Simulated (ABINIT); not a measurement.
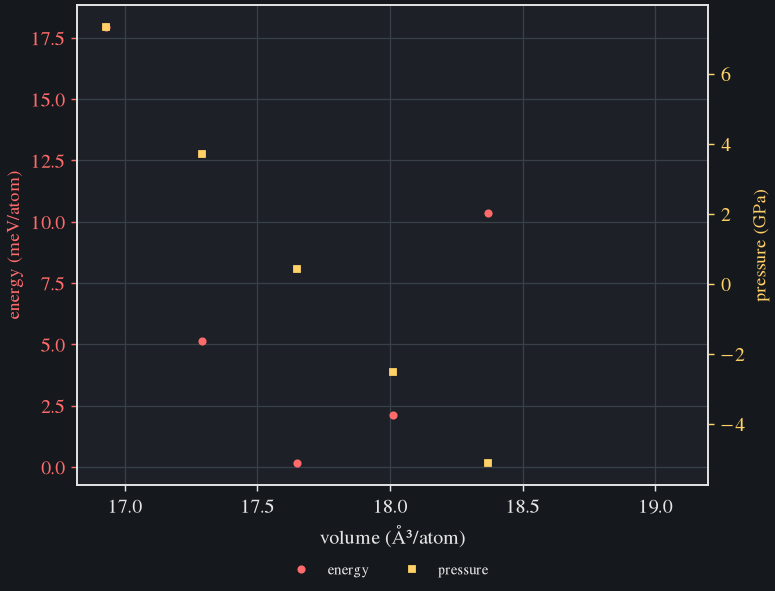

The picture above shows the energy and pressure against volume for NbAs₂, space group C2/m (No. 12).

Structure:
```
Nb As
1.0
     4.68400   -1.69800    0.00000
     4.68400    1.69800    0.00000
    -3.83093    0.00000    6.79326
Nb As
2 4
Direct
  0.84260 0.84260 0.80350
  0.15740 0.15740 0.19650
  0.14000 0.14000 0.52800
  0.86000 0.86000 0.47200
  0.59410 0.59410 0.89160
  0.40590 0.40590 0.10840
```

Calculation (ABINIT 10.8.3): plane-wave DFT, no spin polarisation; energies at scaled volumes of the given cell, shape and fractions fixed, counted from the fit's minimum, third-order Birch-Murnaghan fit. Level: PBEsol.

```
         setting                      value
          k mesh                      9×9×4
     occupations                Fermi–Dirac
  smearing width                    0.05 eV
      potentials           JTH PAW PBE v2.0
     wave cutoff                   435.4 eV
program settings  ecut fine grid 870.764 eV
```

The points at volume 18.73 Å³/atom and 19.09 Å³/atom are left out of the plot. What values does the calculation give there?

```csv
volume (Å³/atom),energy (meV/atom),pressure (GPa)
18.73,24.18,-7.49
19.09,43.02,-9.59
```

Note: pressures at fixed basis lie under the slope of the energies; shape and atomic fractions are frozen while scaling, which makes layered, chain and framework solids too stiff.

Cost: the PBEsol equation of state behind this (6 atoms in its input) needed 11 min on 4 MPI ranks of AMD EPYC 9R45 (Zen 5). The command was `mpirun --bind-to none -np 4 abinit run.abi > log 2>&1`. The host was shared with other jobs.
